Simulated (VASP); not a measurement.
# Bands of AgCl along high-symmetry lines, by element

AgCl in the cubic space group Fm3̄m; a = 5.545 Å. Calculated in VASP with the PBE functional (a plane-wave cutoff of 300 eV and 6 × 6 × 6 k-points). The size of the dots shows how much of each state lies on each element, as shares of the weight projected on atoms.

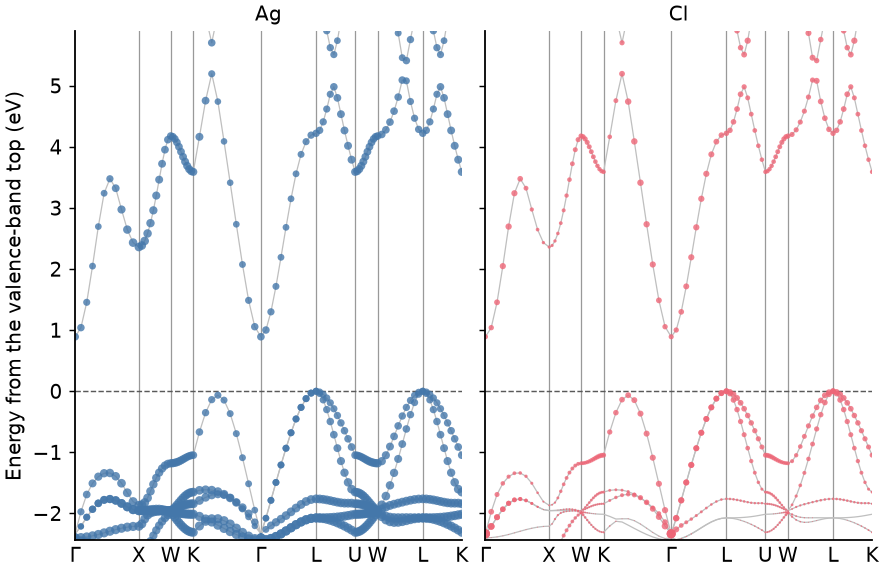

At the valence-band top, at L, 59 % of the weight lies on Ag and 41 % on Cl. At the conduction-band bottom, at Γ, 69 % of the weight lies on Ag and 31 % on Cl. On the lines shown, the highest filled state is at L, the lowest empty one at Γ. The gap between them is 0.89 eV and indirect; the smallest vertical gap is 3.00 eV, between Γ and K (about 18 % of the way from Γ). Gaps from PBE tend to fall short of measured ones, often by a third or more. The run leaves out spin–orbit coupling, which splits some of these bands by up to a few tenths of an eV.

Run time: 3.6 s on 8 MPI ranks of Intel Xeon Platinum 8488C (Sapphire Rapids), shared host (VASP, SCF and bands, PBE, AgCl, 2 atoms, k-mesh 6×6×6, cutoff 300 eV).
